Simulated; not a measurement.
# BeNaH (singlet): correlated methods under varied settings at distance Be1–H3 = 1.680 Å

What do other methods and options give for BeNaH (singlet) at this geometry, and how long do they take?

Computed with an electronic-structure code, Gaussian basis. Level: the settings change from run to run.

34 further runs of the same task are left out: 22 for a known fault of the program, 10 that didn't finish, 2 set aside as unsound or not needed. Runs told in other sessions of the task aren't counted.

### 1 The geometry

The geometry derives from a PBE0/def2-TZVP stationary point (not a proven minimum). One bond is set to the value named and the two fragments are kept rigid.

3 atoms, charge 0, spin multiplicity 1.

Atoms are counted from 1 here; the program's logs count them from 0.

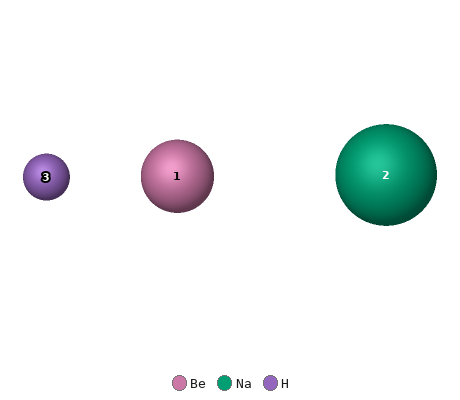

The geometry (beryllium pink, sodium teal, hydrogen purple); atoms are numbered from 1 in the order of the file.

Geometry (Å):

```mol
BeHNa
  3D, bonds by distance, orders not assigned

  3  0  0  0  0  0  0  0  0  0999 V2000
    0.0000    0.0000    0.3325 Be  0  0
    0.0000    0.0000   -2.3449 Na  0  0
    0.0000    0.0000    2.0125 H   0  0
M  END
```

### 2 HF/def2-SVP

in.yaml

```yaml
crystal:
  periodic: [false, false, false]
  atoms:
    - {symbol: Be, position_ang: [0.000000, 0.000000, 0.332467]}
    - {symbol: Na, position_ang: [0.000000, 0.000000, -2.344933]}
    - {symbol: H, position_ang: [0.000000, 0.000000, 2.012467]}
basis:
  gaussian: {orbitals: def2-SVP}
magnetization: {spin_polarized: true, initial_magnetization: 0}
hamiltonian: {xc: hf}
output: {forces: true, orbitals: {seedname: orbitals}}
```

On the command line:

```bash
> dft run in.yaml --threads 1 --pin off --events-out ev --progress --plain --max-ram 2393MiB
```

Log:

```text
Functional definition: HF
  name "HF"
  cite "Fock, Z. Phys. 61, 126 (1930) doi:10.1007/BF01340294"
  parent pbe
  exchange = exact_x
  correlation = 0
314 factors; integrals over basis functions are off by at most 6.5e-4 eV
mean field evaluation 1: about -4813.8288 eV, gradient 5.3e0 eV
mean field evaluation 2: about -4813.8655 eV, gradient 5.4e0 eV
mean field evaluation 4: about -4814.5003 eV, gradient 3.7e-1 eV
mean field evaluation 8: about -4814.5033 eV, gradient 4.5e-2 eV
mean field evaluation 16: about -4814.3547 eV, gradient 9.4e-1 eV
mean field evaluation 32: about -4806.1437 eV, gradient 8.1e0 eV
mean field -4814.50334344 eV, -176.9297344840 hartree, gradient 1.0e-5 eV, S^2 0.000000; 0 other end points of the search recorded, 0 dependent functions left out
the calculation of the forces begins
reference -4814.50334344 eV, -176.9297344840 hartree; 8, 8 occupied and 21, 21 virtual orbitals, 314 factors
Total energy: -4814.50334344 eV, -176.9297344840 hartree
Atom 0 at     0.000000     0.000000     0.332467 Å, force     0.000000    -0.000000     2.529296 eV/Å
Atom 1 at     0.000000     0.000000    -2.344933 Å, force     0.000000    -0.000000    -0.229472 eV/Å
Atom 2 at     0.000000     0.000000     2.012467 Å, force    -0.000000     0.000000    -2.299824 eV/Å
Dipole moment:     0.000000    -0.000000    -1.517378 e Å
```

Run time: 0.24 s. Hardware: 1 thread of Intel Xeon at 2.60GHz, shared host.

From the report: ⟨S²⟩ of the determinant 0.000 (pure singlet: 0.00).

### 3 BCCD(T) on RHF/6-31G*

in.yaml

```yaml
crystal:
  periodic: [false, false, false]
  atoms:
    - {symbol: Be, position_ang: [0.000000, 0.000000, 0.332467]}
    - {symbol: Na, position_ang: [0.000000, 0.000000, -2.344933]}
    - {symbol: H, position_ang: [0.000000, 0.000000, 2.012467]}
basis:
  gaussian: {orbitals: "6-31G*"}
magnetization: {spin_polarized: false}
hamiltonian: {pseudopotentials: {relativity: scalar}}
correlation: {method: bccd_t, electrons: all}
scf: {omitted_lower_state_checks: [cluster_reference]}
```

The command is unchanged.

Log, shortened:

```text
Functional definition: HF
  name "HF"
  cite "Fock, Z. Phys. 61, 126 (1930) doi:10.1007/BF01340294"
  parent pbe
[...]
330 factors; integrals over basis functions are off by at most 1.0e-3 eV
[...]
mean field -4821.44689021 eV, -177.1849051210 hartree, gradient 2.8e-6 eV, S^2 0.000000; 0 other end points of the search recorded, 0 dependent functions left out
reference -4821.44689021 eV, -177.1849051210 hartree; 8, 8 occupied and 28, 28 virtual orbitals, 330 factors
second order -1.31539870 eV of doubles, -0.00000000 eV of singles
cycle   1  -1.61661889 eV  change   -3.0e-1 eV  update   6.8e-2
[...]
cycle  10  -1.82004204 eV  change    1.4e-5 eV  update   1.3e-5
perturbative correction -0.03847513 eV, -0.0014139351 hartree
Total energy: -4823.30540738 eV, -177.2532043675 hartree
Relativity: scalar
Checks for a lower state left out: cluster_reference
```

Run time: 0.51 s. Hardware: 1 thread of Intel Xeon at 2.60GHz, shared host.

From the report: correlation -1.8585 eV; largest double amplitude 0.06.

### 4 CCSDT(Q) on RHF/cc-pVDZ

in.yaml

```yaml
crystal:
  periodic: [false, false, false]
  atoms:
    - {symbol: Be, position_ang: [0.000000, 0.000000, 0.332467]}
    - {symbol: Na, position_ang: [0.000000, 0.000000, -2.344933]}
    - {symbol: H, position_ang: [0.000000, 0.000000, 2.012467]}
basis:
  gaussian: {orbitals: cc-pVDZ, fitting: {mean_field: def2-universal-jkfit}}
magnetization: {spin_polarized: false}
correlation: {method: ccsdt_q, electrons: outside_noble_gas}
```

Launched as before.

Log, shortened:

```text
Functional definition: HF
  name "HF"
  cite "Fock, Z. Phys. 61, 126 (1930) doi:10.1007/BF01340294"
  parent pbe
[...]
181 factors; integrals over basis functions are off by at most 4.9e-1 eV
[...]
mean field -4816.55209315 eV, -177.0050246469 hartree, gradient 2.1e-6 eV, S^2 0.000000; 3 other end points of the search recorded, 0 dependent functions left out
determinant -4816.55209315 eV, -177.0050246469 hartree, with singles and doubles -4818.51822922 eV, -177.0772788150 hartree
determinant -4810.29175108 eV, -176.7749613193 hartree, with singles and doubles -4812.53769362 eV, -176.8574981854 hartree
6 core orbitals not correlated: weight in the atoms' cores, before any rotation towards them, 1.000 or more for the frozen orbitals, at most 0.000 for the correlated occupied ones
reference -4816.55209315 eV, -177.0050246469 hartree; 2, 2 occupied and 29, 29 virtual orbitals, 181 factors
second order -1.36941730 eV of doubles, -0.00000000 eV of singles
cycle   1  -1.72622783 eV  change   -3.6e-1 eV  update   7.1e-2
[...]
cycle  15  -1.98150553 eV  change   -2.2e-7 eV  update   4.2e-7
perturbative correction -0.00106583 eV, -0.0000391686 hartree
Total energy: -4818.53466451 eV, -177.0778828006 hartree
```

It took 0.51 s on 1 thread of Intel Xeon at 2.60GHz, shared host.

From the report: correlation -1.9826 eV; T1 0.013; largest double amplitude 0.07.

### 5 MRCISD+Q(relaxed)(4,7)/6-31G*

in.yaml

```yaml
crystal:
  periodic: [false, false, false]
  atoms:
    - {symbol: Be, position_ang: [0.000000, 0.000000, 0.332467]}
    - {symbol: Na, position_ang: [0.000000, 0.000000, -2.344933]}
    - {symbol: H, position_ang: [0.000000, 0.000000, 2.012467]}
basis:
  gaussian: {orbitals: "6-31G*"}
correlation: {method: fic_mrcisd_q_relaxed, electrons: outside_noble_gas, active_space: {window: {electrons: 4, orbitals: 7}}}
```

The command is unchanged.

Log, shortened:

```text
Functional definition: HF
  name "HF"
  cite "Fock, Z. Phys. 61, 126 (1930) doi:10.1007/BF01340294"
  parent pbe
[...]
330 factors; integrals over basis functions are off by at most 1.0e-3 eV
[...]
mean field -4816.13583005 eV, -176.9897272603 hartree, gradient 2.8e-6 eV, S^2 0.000000; 0 other end points of the search recorded, 0 dependent functions left out
reference -4816.13583005 eV, -176.9897272603 hartree; 8, 8 occupied and 28, 28 virtual orbitals, 330 factors
state -4817.55280387 eV, -177.0418000876 hartree
contracted CI cycle   1: correlation 0.00000000 eV, 0.0000000000 hartree, residual 3.08e0 eV
contracted CI cycle   2: correlation -0.24208892 eV, -0.0088966038 hartree, residual 1.04e0 eV
contracted CI cycle   3: correlation -0.27190336 eV, -0.0099922640 hartree, residual 5.32e-1 eV
contracted CI cycle   4: correlation -0.27908758 eV, -0.0102562792 hartree, residual 2.85e-1 eV
contracted CI cycle   5: correlation -0.28138644 eV, -0.0103407610 hartree, residual 1.49e-1 eV
contracted CI cycle   6: correlation -0.28193391 eV, -0.0103608802 hartree, residual 8.04e-2 eV
contracted CI cycle   7: correlation -0.28209037 eV, -0.0103666298 hartree, residual 3.67e-2 eV
contracted CI cycle   8: correlation -0.28212658 eV, -0.0103679605 hartree, residual 1.63e-2 eV
contracted CI cycle   9: correlation -0.28213321 eV, -0.0103682043 hartree, residual 7.58e-3 eV
contracted CI cycle  10: correlation -0.28213479 eV, -0.0103682623 hartree, residual 3.73e-3 eV
contracted CI cycle  11: correlation -0.28213519 eV, -0.0103682772 hartree, residual 1.99e-3 eV
contracted CI cycle  12: correlation -0.28213530 eV, -0.0103682812 hartree, residual 1.14e-3 eV
contracted CI cycle  13: correlation -0.28213534 eV, -0.0103682825 hartree, residual 6.37e-4 eV
state -4817.55280387 eV, -177.0418000876 hartree; corrected -4817.83828703 eV, -177.0522914001 hartree
Total energy: -4817.83828703 eV, -177.0522914001 hartree
```

It took 1.5 s on 1 thread of Intel Xeon at 2.60GHz, shared host.

From the report: 151 determinants; active occupations 1.96, 1.87, 0.05, 0.04, 0.04, 0.03, 0.01.

### 6 CCSDT(Q)/B/def2-SVP

in.yaml

```yaml
crystal:
  periodic: [false, false, false]
  atoms:
    - {symbol: Be, position_ang: [0.000000, 0.000000, 0.332467]}
    - {symbol: Na, position_ang: [0.000000, 0.000000, -2.344933]}
    - {symbol: H, position_ang: [0.000000, 0.000000, 2.012467]}
basis:
  gaussian: {orbitals: def2-SVP}
magnetization: {spin_polarized: false}
hamiltonian: {xc: {name: PBE0}}
correlation: {method: ccsdt_q_b, electrons: outside_noble_gas, diis_vectors: 12}
accuracy: high
output: {forces: true}
```

The command is unchanged.

Log, shortened:

```text
Functional definition: PBE0
  name "PBE0"
  cite "Adamo & Barone, J. Chem. Phys. 110, 6158 (1999) doi:10.1063/1.478522"
  cite "Perdew, Burke & Ernzerhof, Phys. Rev. Lett. 77, 3865 (1996) doi:10.1103/PhysRevLett.77.3865"
  parent pbe
[...]
534 factors; integrals over basis functions are off by at most 5.2e-9 eV
[...]
mean field -4826.19305398 eV, -177.3593234228 hartree, gradient 9.7e-8 eV, S^2 0.000000; 0 other end points of the search recorded, 0 dependent functions left out
6 core orbitals not correlated: weight in the atoms' cores, before any rotation towards them, 1.000 or more for the frozen orbitals, at most 0.000 for the correlated occupied ones
reference -4814.41527219 eV, -176.9264979251 hartree; 2, 2 occupied and 21, 21 virtual orbitals, 534 factors
second order -1.14536916 eV of doubles, -0.04154752 eV of singles
cycle   1  -1.49094890 eV  change   -3.0e-1 eV  update   6.9e-2
[...]
cycle  24  -1.71658586 eV  change  -4.5e-11 eV  update  3.5e-10
perturbative correction -0.00092869 eV, -0.0000341286 hartree
[...]
Total energy: -4816.13278674 eV, -176.9896154207 hartree
Atom 0 at     0.000000     0.000000     0.332467 Å, force    -0.000000    -0.000000     2.256600 eV/Å
Atom 1 at     0.000000     0.000000    -2.344933 Å, force     0.000000     0.000000    -0.125600 eV/Å
Atom 2 at     0.000000     0.000000     2.012467 Å, force    -0.000000    -0.000000    -2.131000 eV/Å
Dipole moment:    -0.000000     0.000000    -1.396986 e Å
```

Wall time 4.4 s (1 thread of Intel Xeon at 2.60GHz, shared host).

From the report: correlation -1.7175 eV; T1 0.019; largest double amplitude 0.09. The orbitals are Kohn-Sham ones, so correlation energy and T1 don't compare with those on Hartree-Fock orbitals.

### 7 CASSCF(4,8)/def2-mTZVP

in.yaml

```yaml
crystal:
  periodic: [false, false, false]
  atoms:
    - {symbol: Be, position_ang: [0.000000, 0.000000, 0.332467]}
    - {symbol: Na, position_ang: [0.000000, 0.000000, -2.344933]}
    - {symbol: H, position_ang: [0.000000, 0.000000, 2.012467]}
basis:
  gaussian: {orbitals: def2-mTZVP}
hamiltonian: {pseudopotentials: {relativity: none}}
correlation: {active_space: {window: {electrons: 4, orbitals: 8}, states: [{multiplicity: 1, weights: [1, 1, 0.5, 1]}, {multiplicity: 3, weights: [1]}], root: 3}}
accuracy: high
output: {forces: true}
```

Same command.

Log, shortened:

```text
Functional definition: HF
  name "HF"
  cite "Fock, Z. Phys. 61, 126 (1930) doi:10.1007/BF01340294"
  parent pbe
[...]
557 factors; integrals over basis functions are off by at most 4.7e-9 eV
[...]
mean field -4816.45039878 eV, -177.0012874480 hartree, gradient 1.7e-8 eV, S^2 0.000000; 0 other end points of the search recorded, 0 dependent functions left out
reference -4816.45039878 eV, -177.0012874480 hartree; 8, 8 occupied and 20, 20 virtual orbitals, 557 factors
state -4817.69100390 eV, -177.0468788452 hartree
state -4815.11680749 eV, -176.9522788718 hartree
state -4814.31260832 eV, -176.9227250973 hartree
state -4814.31260832 eV, -176.9227250973 hartree
state -4815.86919226 eV, -176.9799285022 hartree
[...]
an earlier search ended where averaged states of different weights were degenerate, so these states were given the mean of their weights and the orbitals were optimised with it
[...]
Total energy: -4814.31260832 eV, -176.9227250973 hartree
Atom 0 at     0.000000     0.000000     0.332467 Å, force    -0.000000    -0.000000     1.315872 eV/Å
Atom 1 at     0.000000     0.000000    -2.344933 Å, force     0.000000     0.000000    -0.235682 eV/Å
Atom 2 at     0.000000     0.000000     2.012467 Å, force     0.000000     0.000000    -1.080190 eV/Å
Dipole moment:    -0.000000    -0.000000    -1.526833 e Å
```

Wall time 7.5 s (1 thread of Intel Xeon at 2.60GHz, shared host).

From the report: 784 determinants; active occupations (of the averaged states) 1.90, 1.18, 0.47, 0.19, 0.19, 0.05, 0.02, 0.01.

### 8 MP2 on UHF/def2-SVP

in.yaml

```yaml
crystal:
  periodic: [false, false, false]
  atoms:
    - {symbol: Be, position_ang: [0.000000, 0.000000, 0.332467]}
    - {symbol: Na, position_ang: [0.000000, 0.000000, -2.344933]}
    - {symbol: H, position_ang: [0.000000, 0.000000, 2.012467]}
basis:
  gaussian: {orbitals: def2-SVP, fitting: {mean_field: def2-universal-jkfit}}
magnetization: {spin_polarized: true, initial_magnetization: 0}
correlation: {method: mp2, electrons: outside_noble_gas}
accuracy: high
output: {forces: true}
```

The command is unchanged.

Log, shortened:

```text
Functional definition: HF
  name "HF"
  cite "Fock, Z. Phys. 61, 126 (1930) doi:10.1007/BF01340294"
  parent pbe
[...]
181 factors; integrals over basis functions are off by at most 4.9e-1 eV
[...]
mean field -4814.50377855 eV, -176.9297504739 hartree, gradient 5.6e-9 eV, S^2 0.000000; 4 other end points of the search recorded, 0 dependent functions left out
6 core orbitals not correlated: weight in the atoms' cores, before any rotation towards them, 1.000 or more for the frozen orbitals, at most 0.000 for the correlated occupied ones
reference -4814.50377855 eV, -176.9297504739 hartree; 2, 2 occupied and 21, 21 virtual orbitals, 181 factors
second order -1.10265444 eV of doubles, -0.00000000 eV of singles
[...]
Total energy: -4815.60643299 eV, -176.9702722770 hartree
Atom 0 at     0.000000     0.000000     0.332467 Å, force     0.000000    -0.000000     2.449051 eV/Å
Atom 1 at     0.000000     0.000000    -2.344933 Å, force    -0.000000     0.000000    -0.169547 eV/Å
Atom 2 at     0.000000     0.000000     2.012467 Å, force     0.000000    -0.000000    -2.279505 eV/Å
Dipole moment:     0.000000    -0.000000    -1.436174 e Å
```

Run time: 0.21 s. Hardware: 1 thread of Intel Xeon at 2.60GHz, shared host.

From the report: ⟨S²⟩ of the determinant 0.000 (pure singlet: 0.00).

### 9 NEVPT2(4,8)/cc-pVDZ

in.yaml

```yaml
crystal:
  periodic: [false, false, false]
  atoms:
    - {symbol: Be, position_ang: [0.000000, 0.000000, 0.332467]}
    - {symbol: Na, position_ang: [0.000000, 0.000000, -2.344933]}
    - {symbol: H, position_ang: [0.000000, 0.000000, 2.012467]}
basis:
  gaussian: {orbitals: cc-pVDZ}
correlation: {method: sc_nevpt2, electrons: outside_noble_gas, active_space: {window: {electrons: 4, orbitals: 8}}}
accuracy: high
output: {forces: true}
```

The command is unchanged.

Log, shortened:

```text
Functional definition: HF
  name "HF"
  cite "Fock, Z. Phys. 61, 126 (1930) doi:10.1007/BF01340294"
  parent pbe
[...]
718 factors; integrals over basis functions are off by at most 3.4e-9 eV
[...]
mean field -4816.55104882 eV, -177.0049862686 hartree, gradient 7.7e-9 eV, S^2 0.000000; 3 other end points of the search recorded, 0 dependent functions left out
reference -4816.55104882 eV, -177.0049862686 hartree; 8, 8 occupied and 29, 29 virtual orbitals, 718 factors
state -4818.18534420 eV, -177.0650455160 hartree
state -4818.18534420 eV, -177.0650455160 hartree; corrected -4818.40343828 eV, -177.0730603258 hartree
[...]
Total energy: -4818.40343828 eV, -177.0730603258 hartree
Atom 0 at     0.000000     0.000000     0.332467 Å, force     0.000000     0.000000     2.154415 eV/Å
Atom 1 at     0.000000     0.000000    -2.344933 Å, force    -0.000000    -0.000000    -0.049248 eV/Å
Atom 2 at     0.000000     0.000000     2.012467 Å, force    -0.000000    -0.000000    -2.105168 eV/Å
Dipole moment:    -0.000000    -0.000000    -1.440785 e Å
```

Wall time 6 s (1 thread of Intel Xeon at 2.60GHz, shared host).

From the report: 250 determinants; active occupations 1.95, 1.87, 0.05, 0.05, 0.04, 0.03, 0.01, 0.01.

### 10 CCSD on RHF/cc-pVDZ

Changes to in.yaml since step 9:

```diff
@@ -8,4 +8,3 @@
   gaussian: {orbitals: cc-pVDZ}
-correlation: {method: sc_nevpt2, electrons: outside_noble_gas, active_space: {window: {electrons: 4, orbitals: 8}}}
-accuracy: high
-output: {forces: true}
+magnetization: {spin_polarized: false}
+correlation: {method: ccsd, electrons: outside_noble_gas}
```

The command is unchanged.

Log, shortened:

```text
Functional definition: HF
  name "HF"
  cite "Fock, Z. Phys. 61, 126 (1930) doi:10.1007/BF01340294"
  parent pbe
[...]
341 factors; integrals over basis functions are off by at most 1.1e-3 eV
[...]
mean field -4816.55099699 eV, -177.0049843638 hartree, gradient 9.9e-7 eV, S^2 0.000000; 3 other end points of the search recorded, 0 dependent functions left out
determinant -4816.55099699 eV, -177.0049843638 hartree, with singles and doubles -4818.51776174 eV, -177.0772616354 hartree
determinant -4810.28894214 eV, -176.7748580927 hartree, with singles and doubles -4812.54722942 eV, -176.8578486195 hartree
6 core orbitals not correlated: weight in the atoms' cores, before any rotation towards them, 1.000 or more for the frozen orbitals, at most 0.000 for the correlated occupied ones
reference -4816.55099699 eV, -177.0049843638 hartree; 2, 2 occupied and 29, 29 virtual orbitals, 341 factors
second order -1.37518454 eV of doubles, -0.00000000 eV of singles
cycle   1  -1.93034424 eV  change   -2.1e-2 eV  update   1.9e-2
[...]
cycle  10  -1.93618278 eV  change    1.1e-6 eV  update   2.6e-6
Total energy: -4818.48717977 eV, -177.0761377685 hartree
```

It took 0.42 s on 1 thread of Intel Xeon at 2.60GHz, shared host.

From the report: correlation -1.9362 eV; T1 0.013; largest double amplitude 0.07.

### 11 All runs side by side

```tsv
level	correlated	functions	energy (eV)	time
HF/def2-SVP		29	-4814.5033	0.24 s
BCCD(T) on RHF/6-31G* (relativity set)	all	36	-4823.3054	0.51 s
CCSDT(Q) on RHF/cc-pVDZ	outside noble gas	37	-4818.5347	0.51 s
MRCISD+Q(relaxed)(4,7)/6-31G*	outside noble gas	36	-4817.8383	1.5 s
CCSDT(Q)/B/def2-SVP (on PBE0 orbitals)	outside noble gas	29	-4816.1328	4.4 s
CASSCF(4,8)/def2-mTZVP (excited root 3 of an average)		28	-4814.3126	7.5 s
MP2 on UHF/def2-SVP	outside noble gas	29	-4815.6064	0.21 s
NEVPT2(4,8)/cc-pVDZ	outside noble gas	37	-4818.4034	6 s
CCSD on RHF/cc-pVDZ	outside noble gas	37	-4818.4872	0.42 s
```

### 12 What came out

| quantity | value |
| --- | --- |
| runs | 9 |
| quickest | MP2 on UHF/def2-SVP, 0.21 s |
| slowest | CASSCF(4,8)/def2-mTZVP (excited root 3 of an average), 7.5 s |

**Reading.** Total energies in different bases, with other cores or another treatment of relativity can't be set against each other. CASSCF(4,8)/def2-mTZVP (excited root 3 of an average) took 36 times as long as MP2 on UHF/def2-SVP; the jobs differ in more than the method.
